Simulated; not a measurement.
# Neighbours in MoCl₆, shell by shell

MoCl₆, trigonal, space group P3̄1m (No. 162), a = 6.125 Å and c = 5.494 Å. This is the relaxed structure, by PBEsol.

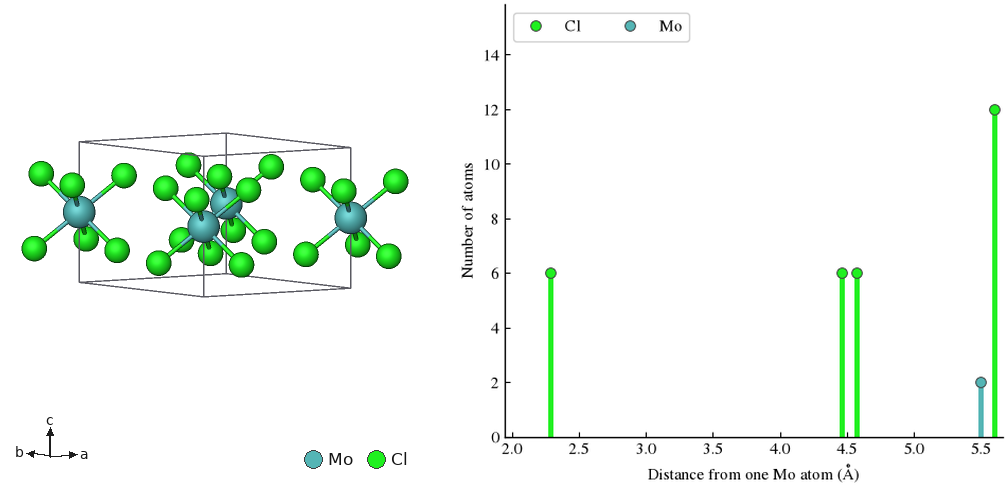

Counting outward from one Mo, the atoms come in shells: 6 Cl at 2.29 Å, 6 Cl at 4.46 Å, 6 Cl at 4.57 Å and 2 Mo at 5.49 Å. These are the distances at which a pair distribution function of the crystal peaks. The nearest other Mo atoms lie 5.49 Å away, 2.40 times as far as the first shell.

| distance (Å) | element | atoms |
| --- | --- | --- |
| 2.288 | Cl | 6 |
| 4.460 | Cl | 6 |
| 4.569 | Cl | 6 |
| 5.494 | Mo | 2 |
| 5.597 | Cl | 12 |

Whether MoCl₆ takes this structure at room conditions isn't tested here.

Cost of the run (cell relaxation, PBEsol, MoCl6, 7 atoms, k-mesh 5×5×5, cutoff 420 eV): 15 s of wall time on 4 threads of Arm Neoverse N1, shared host.
